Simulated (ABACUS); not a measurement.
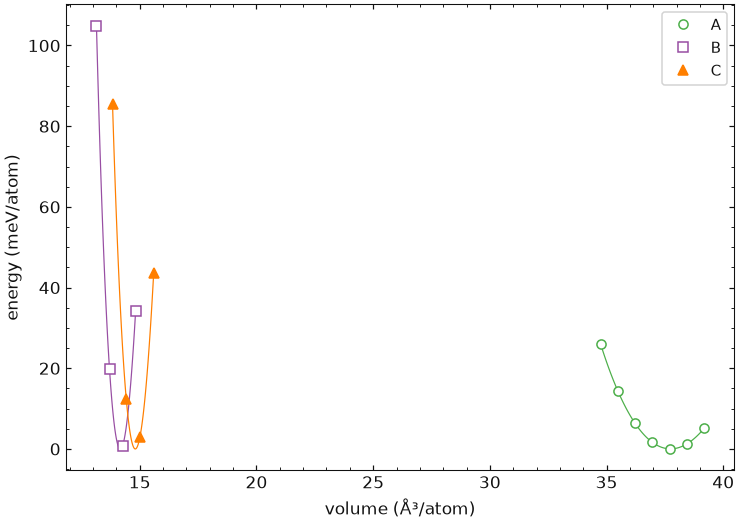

The picture above shows the energy against volume, with one curve for each element, for La, Os and Re (all in space group P6_3/mmc (No. 194)). The labels are replaced by letters.

Calculation (ABACUS 3.10.1): DFT in plane waves or numerical atomic orbitals with pseudopotentials, spinors without magnetism; energies at scaled volumes of the given cell, shape and fractions fixed, counted from the fit's minimum, third-order Birch-Murnaghan fit. Level: PBE, spin-orbit coupling, no spin polarisation.

```tsv
setting	value
occupations	Fermi–Dirac
smearing width	0.05 eV
potentials	PseudoDojo NC FR 0.4 PBE stringent
```

Which letter stands for which compound?

A: La; B: Os; C: Re.

Keep in mind: coarse k mesh; home made orbitals; shape and atomic fractions are frozen while scaling, which makes layered, chain and framework solids too stiff.

Cost: 17 of the runs behind this (PBE equation of state with spin-orbit coupling; inputs of 2 atoms) took 21 s to 2.7 min of wall time each (median 36 s), on 4 MPI ranks of various AMD EPYC and Intel Xeon processors. The hosts were shared, so the times are rough.
